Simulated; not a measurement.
# HfSi: one candidate structure, part 2 of 3

Aim: relax HfSi from this start, structure reported for this formula (Pnma, No. 62), and see where it ends.

DFT PBE, scalar-relativistic, plane waves, PAW. Earlier steps stand in the parts before.

## (3) Coarse relaxation

input.yaml reads:

```yaml
crystal:
  lattice:
    - [6.889, 0.0, 0.0]
    - [0.0, 3.772, 0.0]
    - [0.0, 0.0, 5.223]
  atoms:
    - { symbol: Hf, position: [0.178, 0.25, 0.124] }
    - { symbol: Hf, position: [0.322, 0.75, 0.624] }
    - { symbol: Hf, position: [0.678, 0.25, 0.376] }
    - { symbol: Hf, position: [0.822, 0.75, 0.876] }
    - { symbol: Si, position: [0.04, 0.25, 0.63] }
    - { symbol: Si, position: [0.46, 0.75, 0.13] }
    - { symbol: Si, position: [0.54, 0.25, 0.87] }
    - { symbol: Si, position: [0.96, 0.75, 0.37] }
basis:
  ecutwfc: 420
kpoints:
  mp_grid: { grid: [4, 4, 4] }
hamiltonian:
  xc: pbe
scf:
  occupations: { method: gaussian, width: 0.1 }
  lower_state_search: "off"
output:
  forces: true
  stress: true
  eigenvalues: true
relax:
  adjacent_minimum: "off"
  f_tol: 0.04
  max_steps: 70
  cell: { stress_tol: 0.4 }
```

Run with:

```
> dft run input.yaml --threads 1 --pin off --max-ram 2560MiB --backend cpu --events-out ev --progress --plain --runs-dir out
```

Log:

```text
Warning: RAYON_NUM_THREADS=1 ignored (pool sized by the plan → 1); use --threads N
Engine: dft, aarch64-unknown-linux-gnu
Pseudopotentials: kind: paw
Pseudopotential: Hf, paw, valence charge 26, recommended cutoff 420 eV (normal), Hf.paw
Pseudopotential: Si, paw, valence charge 4, recommended cutoff 420 eV (normal), Si.paw
Functional definition: PBE
  parameter kappa = 0.804
  parameter beta = 0.06672455060314922
  exchange = pbe_x(kappa = kappa, mu = beta*pi^2/3)
  correlation = pbe_c(beta = beta)
Crystal: 8 atoms, lattice volume = 135.721 Å³
Basis set: ecut = 420 eV, 2667 PW (Γ), exchange–correlation on 96×54×72 points (8 copies of the dense FFT grid, shifted against one another)
Bands: 72, of which v1, the nominal top of the filled ones, is band 60 counted from 1 (59 counted from 0)
Symmetry: 8 space group operations
Space group: Pnma (ITA 62), of the structure as read, at distance tolerance 5.1e-5 Å
k-points: 27 of 64
Non-local potential: Hf, projectors of the file, l = 0: 3, l = 1: 2, l = 2: 2, l = 3: 3
Non-local potential: Si, projectors of the file, l = 0: 2, l = 1: 2, l = 2: 2
PAW form: soft (Blöchl's): semilocal exchange-correlation on the pseudo side does not see the compensation charge
PAW one-centre angular grid: Hf, 590 points (default); XC on 64 Gauss nodes
PAW one-centre angular grid: Si, 110 points (default); XC on 64 Gauss nodes
Initial density: superposition of atomic densities (neutral atoms: chi_scale 0, normalization atom), corrected by the library's trained network
Initial wavefunctions: pseudopotential atomic-orbital guess
Functional: x = pbe(κ = 0.804, μ = 0.2195149727645171), c = pbe(β = 0.06672455060314922)
SCF iter   1: F=—  HF=-65435.164240 eV  |F-HF|=—  |Δ(HF+E_count)|=         —  Δρ=3.11e-3  dr2=2.04e-2  ethr=1.77e-3  ⟨swp⟩=5.8  Hψ=6825  notcnv=0  defer=2
preconditioner: auto → Kerker (q_TF=auto, 2.673 Å⁻¹)  [metal: Δε(μ)=0.066 eV  Ē_g=16.310 eV  σ=0.100 eV  W_gap=0.34  n_scr=42 (ndim 8)  ℏωp=33.7 eV  f_vac=0.000  D(μ)=1.85/eV (n_scr^D=8)]
SCF iter   2: F=—  HF=-65435.162506 eV  |F-HF|=—  |Δ(HF+E_count)|=   1.73e-3  Δρ=1.83e-3  dr2=6.69e-3  ethr=1.70e-5  ⟨swp⟩=2.0  Hψ=2506  notcnv=0  defer=2
SCF iter   3: F=—  HF=-65435.161312 eV  |F-HF|=—  |Δ(HF+E_count)|=   1.19e-3  Δρ=3.03e-4  dr2=2.58e-4  ethr=5.58e-6  ⟨swp⟩=2.0  Hψ=2216  notcnv=0  defer=2
SCF iter   4: F=—  HF=-65435.161205 eV  |F-HF|=—  |Δ(HF+E_count)|=   1.07e-4  Δρ=1.80e-4  dr2=6.68e-5  ethr=2.15e-7  ⟨swp⟩=2.0  Hψ=3006  notcnv=0  defer=2
SCF iter   5: F=—  HF=-65435.161068 eV  |F-HF|=—  |Δ(HF+E_count)|=   1.37e-4  Δρ=6.51e-5  dr2=3.91e-6  ethr=5.56e-8  ⟨swp⟩=2.9  Hψ=3244  notcnv=0  defer=2
SCF iter   6: F=—  HF=-65435.161068 eV  |F-HF|=—  |Δ(HF+E_count)|=   7.32e-8  Δρ=1.50e-5  dr2=5.03e-7  ethr=3.26e-9  ⟨swp⟩=2.0  Hψ=2980  notcnv=0  defer=2
SCF iter   7: F=-65435.161068 eV  HF=-65435.161068 eV  |F-HF|=4.87e-8  |Δ(HF+E_count)|=   6.54e-8  Δρ=4.32e-6  dr2=6.13e-8  ethr=8.33e-11  ⟨swp⟩=8.9  Hψ=8446  notcnv=0
SCF 1 converged in 7 iterations: F = -65435.161068 eV  dr2 = 6.13e-8
relax step   1: F+E_penalty+E_count = -65435.16106801 eV  Δ(F+E_penalty+E_count) = +0.000e0 eV  max|allowed force component| = 8.762e-1 eV/Å  Δτ_max = 0.0000 Å  P = +2.007 GPa  Ω = 135.721 Å³  (7 SCF iters, dr2 threshold 1.00e-7 eV, accepted)
Crystal: 8 atoms, lattice volume = 136.036 Å³
Basis set: ecut = 420 eV, 2655 PW (Γ), exchange–correlation on 96×54×72 points (8 copies of the dense FFT grid, shifted against one another)
Initial density: handed on by an earlier stage of this run
Initial wavefunctions: those handed on with the density
iter 1 solved again at ethr=1.49e-4 eV; its pass at ethr=3.10e-3 eV (dr2=1.78e-1 eV) is discarded
SCF iter   1: F=—  HF=-65435.228009 eV  |F-HF|=—  |Δ(HF+E_count)|=         —  Δρ=1.04e-2  dr2=1.77e-1  ethr=1.49e-4  ⟨swp⟩=1.1  Hψ=8355  notcnv=0
preconditioner: auto → Kerker (q_TF=auto, 2.672 Å⁻¹)  [metal: Δε(μ)=0.040 eV  Ē_g=16.273 eV  σ=0.100 eV  W_gap=0.22  n_scr=42 (ndim 8)  ℏωp=33.7 eV  f_vac=0.000  D(μ)=1.49/eV (n_scr^D=4)]
SCF iter   2: F=—  HF=-65435.193339 eV  |F-HF|=—  |Δ(HF+E_count)|=   3.47e-2  Δρ=5.84e-3  dr2=7.45e-2  ethr=1.47e-4  ⟨swp⟩=1.0  Hψ=1945  notcnv=0
SCF iter   3: F=—  HF=-65435.170170 eV  |F-HF|=—  |Δ(HF+E_count)|=   2.32e-2  Δρ=8.61e-4  dr2=1.37e-3  ethr=6.21e-5  ⟨swp⟩=2.0  Hψ=2431  notcnv=0
SCF iter   4: F=—  HF=-65435.170006 eV  |F-HF|=—  |Δ(HF+E_count)|=   1.64e-4  Δρ=4.73e-4  dr2=2.89e-4  ethr=1.14e-6  ⟨swp⟩=2.0  Hψ=3566  notcnv=0
SCF iter   5: F=—  HF=-65435.169585 eV  |F-HF|=—  |Δ(HF+E_count)|=   4.21e-4  Δρ=2.05e-4  dr2=5.04e-5  ethr=2.41e-7  ⟨swp⟩=2.0  Hψ=3566  notcnv=0
SCF iter   6: F=—  HF=-65435.169627 eV  |F-HF|=—  |Δ(HF+E_count)|=   4.14e-5  Δρ=4.16e-5  dr2=2.53e-6  ethr=4.20e-8  ⟨swp⟩=2.5  Hψ=2893  notcnv=0
SCF iter   7: F=-65435.169626 eV  HF=-65435.169626 eV  |F-HF|=8.04e-8  |Δ(HF+E_count)|=   3.78e-7  Δρ=1.23e-5  dr2=2.05e-7  ethr=6.67e-10  ⟨swp⟩=6.8  Hψ=8379  notcnv=0
SCF 2 converged in 7 iterations: F = -65435.169626 eV  dr2 = 2.05e-7
relax step   2: F+E_penalty+E_count = -65435.16962637 eV  Δ(F+E_penalty+E_count) = -8.558e-3 eV  max|allowed force component| = 7.453e-1 eV/Å  Δτ_max = 0.0925 Å  P = +1.521 GPa  Ω = 136.036 Å³  energy of the carried Pulay correction = -7.437e-5 eV  (7 SCF iters, dr2 threshold 8.00e-7 eV, accepted)
Crystal: 8 atoms, lattice volume = 137.551 Å³
Basis set: ecut = 420 eV, 2691 PW (Γ), exchange–correlation on 96×54×72 points (8 copies of the dense FFT grid, shifted against one another)
iter 1 solved again at ethr=4.97e-5 eV; its pass at ethr=3.10e-3 eV (dr2=5.97e-2 eV) is discarded
SCF iter   1: F=—  HF=-65435.298933 eV  |F-HF|=—  |Δ(HF+E_count)|=         —  Δρ=7.19e-3  dr2=6.09e-2  ethr=4.97e-5  ⟨swp⟩=1.1  Hψ=8661  notcnv=0
preconditioner: auto → Kerker (q_TF=auto, 2.667 Å⁻¹)  [metal: Δε(μ)=0.105 eV  Ē_g=16.260 eV  σ=0.100 eV  W_gap=0.47  n_scr=42 (ndim 8)  ℏωp=33.5 eV  f_vac=0.000  D(μ)=1.58/eV (n_scr^D=4)]
SCF iter   2: F=—  HF=-65435.286473 eV  |F-HF|=—  |Δ(HF+E_count)|=   1.25e-2  Δρ=3.93e-3  dr2=2.59e-2  ethr=4.97e-5  ⟨swp⟩=1.0  Hψ=1946  notcnv=0
SCF iter   3: F=—  HF=-65435.278228 eV  |F-HF|=—  |Δ(HF+E_count)|=   8.24e-3  Δρ=5.92e-4  dr2=8.80e-4  ethr=2.16e-5  ⟨swp⟩=2.0  Hψ=2319  notcnv=0
SCF iter   4: F=—  HF=-65435.278002 eV  |F-HF|=—  |Δ(HF+E_count)|=   2.26e-4  Δρ=2.47e-4  dr2=7.75e-5  ethr=7.34e-7  ⟨swp⟩=2.0  Hψ=3458  notcnv=0
SCF iter   5: F=—  HF=-65435.277841 eV  |F-HF|=—  |Δ(HF+E_count)|=   1.61e-4  Δρ=1.26e-4  dr2=1.88e-5  ethr=6.46e-8  ⟨swp⟩=2.0  Hψ=3569  notcnv=0
SCF iter   6: F=—  HF=-65435.277834 eV  |F-HF|=—  |Δ(HF+E_count)|=   7.70e-6  Δρ=4.55e-5  dr2=2.93e-6  ethr=1.56e-8  ⟨swp⟩=2.0  Hψ=2819  notcnv=0
SCF iter   7: F=-65435.277833 eV  HF=-65435.277833 eV  |F-HF|=4.08e-8  |Δ(HF+E_count)|=   6.91e-7  Δρ=9.24e-6  dr2=1.24e-7  ethr=6.67e-10  ⟨swp⟩=6.1  Hψ=8083  notcnv=0
SCF 3 converged in 7 iterations: F = -65435.277833 eV  dr2 = 1.24e-7
relax step   3: F+E_penalty+E_count = -65435.27783283 eV  Δ(F+E_penalty+E_count) = -1.082e-1 eV  max|allowed force component| = 1.701e-1 eV/Å  Δτ_max = 0.0673 Å  P = -0.263 GPa  Ω = 137.551 Å³  energy of the carried Pulay correction = -4.306e-4 eV  (7 SCF iters, dr2 threshold 8.00e-7 eV, accepted)
[... 11 lines left out ...]
relax step   4: F+E_penalty+E_count = -65435.27642124 eV  Δ(F+E_penalty+E_count) = +1.412e-3 eV  max|allowed force component| = 3.464e-2 eV/Å  Δτ_max = 0.0168 Å  P = +0.931 GPa  Ω = 136.581 Å³  energy of the carried Pulay correction = -2.030e-4 eV  (6 SCF iters, dr2 threshold 8.00e-7 eV, rejected (line search))
[... 12 lines left out ...]
relax step   5: F+E_penalty+E_count = -65435.28582655 eV  Δ(F+E_penalty+E_count) = -7.994e-3 eV  max|allowed force component| = 2.016e-2 eV/Å  Δτ_max = 0.0147 Å  P = -0.034 GPa  Ω = 137.406 Å³  energy of the carried Pulay correction = -3.966e-4 eV  (7 SCF iters, accepted)
Initial wavefunctions: pseudopotential atomic-orbital guess (no wavefunctions were taken with the density)
iter 1 solved again at ethr=1.37e-7 eV; its pass at ethr=3.10e-3 eV (dr2=1.64e-4 eV) is discarded
SCF iter   1: F=—  HF=-65435.286361 eV  |F-HF|=—  |Δ(HF+E_count)|=         —  Δρ=1.50e-5  dr2=3.94e-8  ethr=1.37e-7  ⟨swp⟩=3.0  Hψ=11179  notcnv=0
eigensolver tolerance schedule: the retry pair's looser diagonalisation over-reported the residual by 4172.91 of it (diagonalisation noise at 0.23 of the residual, at the tolerance the schedule requests for it); recorded, not acted on — ethr = c·dr2/N_el stays at c = 1.0e-1
preconditioner: auto → Kerker (q_TF=auto, 2.667 Å⁻¹)  [metal: Δε(μ)=0.057 eV  Ē_g=16.262 eV  σ=0.100 eV  W_gap=0.30  n_scr=42 (ndim 8)  ℏωp=33.5 eV  f_vac=0.000  D(μ)=1.77/eV (n_scr^D=8)]
SCF iter   2: F=—  HF=-65435.286236 eV  |F-HF|=—  |Δ(HF+E_count)|=   1.25e-4  Δρ=9.50e-6  dr2=4.58e-8  ethr=3.28e-11  ⟨swp⟩=3.1  Hψ=4990  notcnv=0
SCF iter   3: F=—  HF=-65435.286236 eV  |F-HF|=—  |Δ(HF+E_count)|=   1.15e-8  Δρ=5.50e-6  dr2=1.07e-8  ethr=3.28e-11  ⟨swp⟩=2.0  Hψ=3422  notcnv=0
SCF iter   4: F=-65435.286236 eV  HF=-65435.286236 eV  |F-HF|=7.28e-11  |Δ(HF+E_count)|=   1.38e-8  Δρ=8.66e-7  dr2=3.53e-10  ethr=4.27e-12  ⟨swp⟩=3.9  Hψ=7848  notcnv=0
SCF 6 converged in 4 iterations: F = -65435.286236 eV  dr2 = 3.53e-10
relax step   6: F+E_penalty+E_count = -65435.28623626 eV  Δ(F+E_penalty+E_count) = -4.097e-4 eV  max|allowed force component| = 2.019e-2 eV/Å  Δτ_max = 0.0000 Å  P = -0.032 GPa  Ω = 137.406 Å³  stress off target by 1.30e-1 GPa  SCF on the basis re-selected at this cell (its energy is not comparable with the rows above)  (4 SCF iters)
basis re-selected at this cell: Δ(F+E_penalty+E_count) = -4.097e-4 eV, ΔP = +0.002 GPa vs the last step (what re-selecting the basis moved, of the pressure what is left beyond the Pulay correction that the steps carried, after the strain that the cell walked since its last selection, with what the two solves' SCF thresholds leave and, on support functions, any second-order correction that the steps lacked; it is no measure of the basis error at this ecutwfc). This SCF's stress stands 1.30e-1 GPa from its target on what of the cell is left free (relax.cell.stress_tol is 4.00e-1 GPa) and its largest allowed force component is 2.02e-2 eV/Å (relax.f_tol is 4.00e-2 eV/Å): within both
SCF converged after 4 iterations
Free energy (F): -65435.286236 eV
Harris-Foulkes:  -65435.286236 eV  (|F-HF|=7.28e-11)
Internal energy: -65435.277391 eV  (E = F + TS)
E sigma→0 (E₀):  -65435.281813 eV
Entropy (-TS):   -0.008846 eV (-1.106 meV/atom)
Fermi energy:    17.417782 eV
--- Per-component energies (eV) ---
  E_band       = 63.508917
  E_kinetic    = 1865.753342
  E_local      = -23246.632851  (includes V_loc(G=0)·N_el)
  E_nonlocal   = -4875.693432
  E_hartree    = 10945.888904
  E_xc         = -1426.901558
  E_vxc        = -1260.544594  (∫ρ·V_xc dr)
  E_paw        = -29758.740442  (= ΣΔE_a)
  E_vpaw       = 5688.851218  (= ΣTr[D̂ρ^β])
  E_aug_tail   = 0.000020  (compensation charges beyond the density's cutoff)
  E_ewald      = -18938.951374
  E_smearing   = -0.008846  (= −TS)
  E_closure    = 0.000000  (closes the sum)
  Σ components = -65435.286236   (vs F -65435.286236, Δ=0.00e0)
--- Forces (eV/Å), atoms counted from 1 ---
  atom   1  Hf     0.01106566     0.00000000    -0.01448500
  atom   2  Hf    -0.01106566     0.00000000    -0.01448500
  atom   3  Hf     0.01106566     0.00000000     0.01448500
  atom   4  Hf    -0.01106566     0.00000000     0.01448500
  atom   5  Si     0.01670093     0.00000000     0.02018532
  atom   6  Si    -0.01670093    -0.00000000     0.02018532
  atom   7  Si     0.01670093     0.00000000    -0.02018532
  atom   8  Si    -0.01670093    -0.00000000    -0.02018532
  max |Σ_I F_I| component: 5.20e-18 eV/Å
--- Stress (GPa, compression-positive) ---
        0.057830       0.000000       0.000000
        0.000000      -0.130316       0.000000
        0.000000       0.000000      -0.024966
  P = ⅓ Tr σ = -0.0325 GPa (-0.325 kbar)
--- Band table (eV; the first three rows and the last of 27) ---
  k-point 0: bands = ["-44.4228", "-44.4103", "-44.4039", "-44.3968", "-13.2806", "-13.2776", "-13.2354", "-13.1819", "-13.1654", "-13.1430", "-13.1054", "-13.0591", "-13.0080", "-13.0049", "-12.9917", "-12.9380", "5.3631", "5.5645", "5.5741", "5.5778", "5.5788", "5.5812", "5.5823", "5.5862", "5.5864", "5.5920", "5.5933", "5.5933", "5.5935", "5.5959", "5.5992", "5.6003", "5.6004", "5.6037", "5.6044", "5.6051", "5.6100", "5.6117", "5.6129", "5.6136", "5.6201", "5.6215", "5.6284", "5.6291", "5.7147", "7.2957", "10.3549", "10.6154", "12.1505", "13.1504", "13.2147", "13.6596", "14.7134", "14.7589", "15.0274", "15.2859", "16.6384", "16.9006", "17.1393", "17.2430", "17.7969", "18.0927", "18.3480", "18.6925", "18.7343", "19.3771", "19.4148", "19.8977", "20.6935", "21.1089", "21.3637", "21.5481"]
  k-point 1: bands = ["-44.4201", "-44.4083", "-44.4068", "-44.3987", "-13.3050", "-13.2368", "-13.2208", "-13.1787", "-13.1641", "-13.1235", "-13.0907", "-13.0773", "-13.0341", "-13.0196", "-12.9902", "-12.9570", "5.5164", "5.5647", "5.5727", "5.5743", "5.5800", "5.5802", "5.5833", "5.5835", "5.5852", "5.5872", "5.5907", "5.5938", "5.5960", "5.5964", "5.5970", "5.5996", "5.6010", "5.6038", "5.6050", "5.6083", "5.6088", "5.6121", "5.6162", "5.6164", "5.6207", "5.6219", "5.6303", "5.6313", "5.8908", "7.1619", "10.2507", "11.0020", "11.1878", "12.9032", "13.6758", "14.3189", "14.3354", "14.5532", "15.1043", "15.5618", "16.6735", "17.0752", "17.1230", "17.2704", "17.3123", "18.0162", "18.0509", "18.8062", "18.8230", "19.1013", "19.6564", "19.7040", "20.3535", "20.7492", "21.0218", "21.2581"]
  k-point 2: bands = ["-44.4135", "-44.4135", "-44.4034", "-44.4034", "-13.2824", "-13.2824", "-13.1662", "-13.1662", "-13.1209", "-13.1209", "-13.0950", "-13.0950", "-13.0552", "-13.0552", "-12.9828", "-12.9828", "5.5646", "5.5646", "5.5756", "5.5756", "5.5790", "5.5790", "5.5820", "5.5820", "5.5848", "5.5848", "5.5926", "5.5926", "5.5953", "5.5953", "5.5984", "5.5984", "5.6018", "5.6018", "5.6095", "5.6095", "5.6103", "5.6103", "5.6204", "5.6204", "5.6207", "5.6207", "5.6324", "5.6324", "6.5911", "6.5911", "10.3260", "10.3260", "12.1403", "12.1403", "13.9365", "13.9365", "14.4227", "14.4227", "15.6974", "15.6974", "16.2495", "16.2495", "17.2017", "17.2017", "18.3142", "18.3142", "18.3596", "18.3596", "19.0580", "19.0580", "19.4626", "19.4626", "20.1246", "20.1246", "20.9307", "20.9307"]
  k-point 26: bands = ["-44.4069", "-44.4069", "-44.4069", "-44.4069", "-13.2875", "-13.2875", "-13.2875", "-13.2875", "-13.1256", "-13.1256", "-13.1256", "-13.1256", "-12.9974", "-12.9974", "-12.9974", "-12.9974", "5.5755", "5.5755", "5.5755", "5.5755", "5.5839", "5.5839", "5.5839", "5.5839", "5.5895", "5.5895", "5.5895", "5.5895", "5.5973", "5.5973", "5.5973", "5.5973", "5.6062", "5.6062", "5.6062", "5.6062", "5.6144", "5.6144", "5.6144", "5.6144", "5.6213", "5.6213", "5.6213", "5.6213", "8.7402", "8.7402", "8.7402", "8.7402", "12.4414", "12.4414", "12.4414", "12.4414", "14.7799", "14.7799", "14.7799", "14.7799", "15.7956", "15.7956", "15.7956", "15.7956", "19.3583", "19.3583", "19.3583", "19.3583", "20.3516", "20.3516", "20.3516", "20.3516", "21.2195", "21.2195", "21.2195", "21.2195"]
--- Relaxed structure (5 steps of the walk, 4 accepted, 1 SCFs on fresh bases) ---
  F+E_penalty+E_count = -65435.28623626 eV   max|allowed force component| = 2.019e-2 eV/Å   (the final SCF, on the basis selected at the relaxed cell)
  cell:  # Å, volume = 137.4060 Å³
    - [6.887686075152043, 0.0, 0.0]
    - [0.0, 3.8038998500759247, 0.0]
    - [0.0, 0.0, 5.244490095240768]
  atoms:
    - { symbol: Hf, position: [0.17530624994486732, 0.24999999999999997, 0.1264305827466609] }
    - { symbol: Hf, position: [0.3246937500551327, 0.7499999999999999, 0.626430582746661] }
    - { symbol: Hf, position: [0.6753062499448673, 0.24999999999999997, 0.37356941725333903] }
    - { symbol: Hf, position: [0.8246937500551326, 0.7499999999999999, 0.8735694172533391] }
    - { symbol: Si, position: [0.043149869179966396, 0.24999999999999997, 0.6399383319374542] }
    - { symbol: Si, position: [0.4568501308200336, 0.7499999999999999, 0.1399383319374542] }
    - { symbol: Si, position: [0.5431498691799663, 0.24999999999999997, 0.8600616680625457] }
    - { symbol: Si, position: [0.9568501308200335, 0.7499999999999999, 0.36006166806254575] }
```

It took 1.9 min on 1 thread of Arm Neoverse V1, shared host; peak memory 0.51 GiB.

The steps of the relaxation:

```
step  energy from step 1 (eV/cell)  largest force component (eV/Å)  pressure (GPa)  volume (Å³)
   1                        0.0000                          0.8762            2.01       135.72
   2                       -0.0086                          0.7453            1.52       136.04
   3                       -0.1168                          0.1701           -0.26       137.55
   4                       -0.1154                          0.0346            0.93       136.58
   5                       -0.1248                          0.0202           -0.03       137.41
   6                       -0.1252                          0.0202           -0.03       137.41
```

Step 1 is the start. Step 6 repeats the geometry before it on a plane-wave basis chosen anew for that cell, so its energy need not be comparable with the rows above. Step 4 was tried and not accepted.

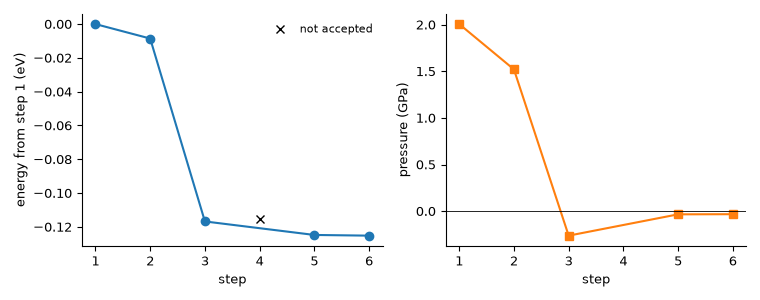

Energy and pressure along the relaxation.

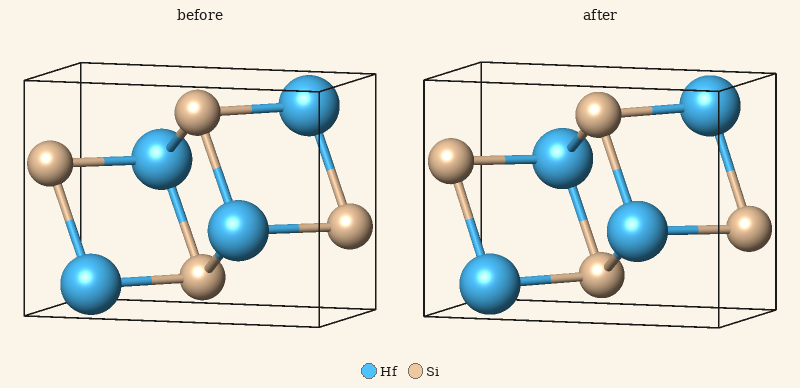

The structure before (left) and after (right) the relaxation, drawn at the same scale. The change is too small to see at this scale.

|  | before | after | change |
| --- | --- | --- | --- |
| a (Å) | 6.889 | 6.888 | 0.0 % |
| b (Å) | 3.772 | 3.804 | +0.8 % |
| c (Å) | 5.223 | 5.244 | +0.4 % |
| volume (Å³/atom) | 16.97 | 17.18 | +1.2 % |
| shortest distance (Å) | 2.388 | 2.475 | +3.6 % |
| space group (0.01 Å) | Pnma | Pnma | same |

The run keeps the 8 symmetry operations of the start, so it could not have lowered the symmetry.

(Part 2 of 3 ends here.)
